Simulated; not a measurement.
Convergence test: the smearing width is varied and all else is held.
The run: In2Sb (P6_3/mmc, 6 atoms in the cell), by DFT r2SCAN, scalar-relativistic, plane waves, PAW; cutoff 500 eV, 6×6×3 k-mesh, Gaussian smearing.
ΔE is the free energy less its value at the smallest setting, 0.01 eV.
Dashed lines or grey bands mark the tolerance: 1 meV/atom.
On logarithmic panels, open markers lie below the reference value and filled ones above.
Values: 0.4 eV, 0.2 eV, 0.1 eV, 0.05 eV and 0.01 eV.

Question: How do the results converge (to 1 meV/atom and 0.1 GPa)?

Answer: The free energy at the last setting but one, 0.05 eV, is still more than 1 meV/atom from the smallest setting's value, so the scan doesn't show it converged. It is off by 30 meV/atom at 0.4 eV, 3.7 meV/atom at 0.1 eV and 1.2 meV/atom at 0.05 eV (always below it). The pressure is within 0.1 GPa of the smallest setting's value from 0.1 eV down. It is −0.77 GPa at 0.4 eV, −0.72 GPa at 0.2 eV and −0.59 GPa at 0.01 eV. The free energy falls with the width because it holds the −TS term of the fractional occupations.

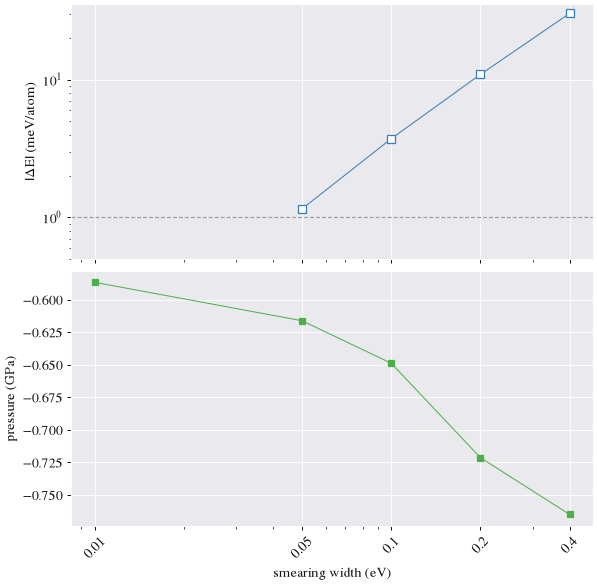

Time and hardware: 5 timed runs behind this (r2SCAN single point; inputs of 6 atoms) needed 16 s of wall time each, on one thread of Intel Xeon Platinum 8259CL (Skylake/Cascade Lake). Launch command: `dft run input.yaml --threads 1 --pin off --max-ram 2560MiB --backend cpu --events-out ev --progress --plain --runs-dir out`. The hosts were shared, and the program was a development build.
